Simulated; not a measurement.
# Vibrational spectrum of crystalline ZnSe

Stilleite (ZnSe) in the cubic space group F4̄3m; a = 5.567 Å. The plot shows phonons computed with LDA by density-functional perturbation theory on 4 × 4 × 4 wavevectors (a plane-wave cutoff of 420 eV and 8 × 8 × 8 k-points), at the computed lattice constants. The density of states beside it is slightly smoothed.

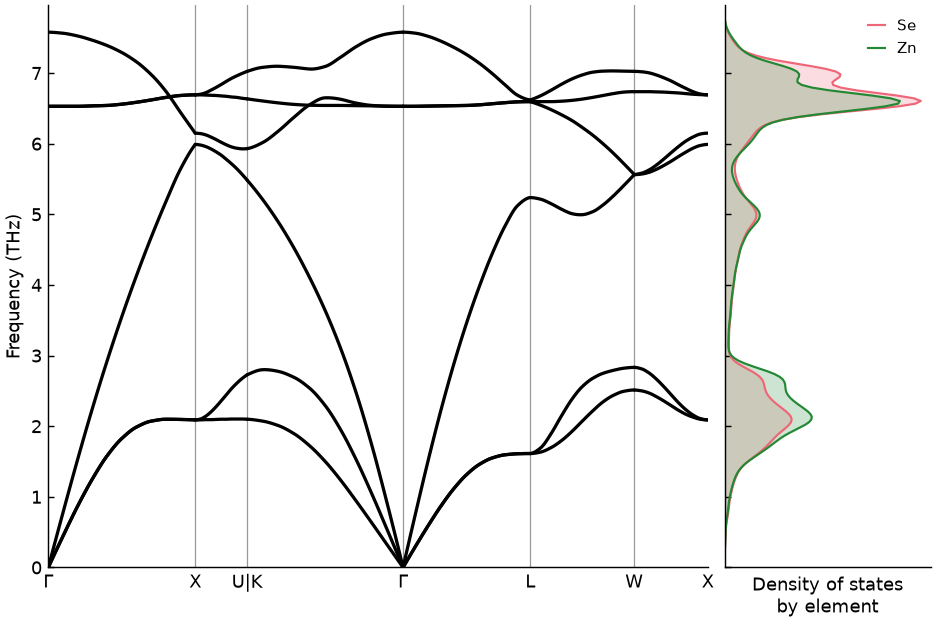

Six branches are drawn, three for each of the two atoms of the primitive cell. The highest frequency on these lines is 7.58 THz, at Γ. The density of states peaks near 6.60 THz; half of all modes lie below 5.76 THz. The slopes of the acoustic branches next to Γ give speeds of sound towards X of 2.5 km/s for the two transverse waves and 4.3 km/s for the longitudinal one. Along Γ–X, for example, the two lowest branches coincide: they are the transverse acoustic pair, which reaches 2.09 THz at X. Close to Γ the long-range electric field of the longitudinal optical vibrations matters: towards X the highest mode starts at 7.58 THz, while without that field no zone-centre mode would lie above 6.53 THz.

Measured cost: 2.3 min on 4 threads of Arm Neoverse V1, shared host (DFPT phonons, LDA, ZnSe, 2 atoms, k-mesh 8×8×8, cutoff 420 eV, q-mesh 4×4×4).
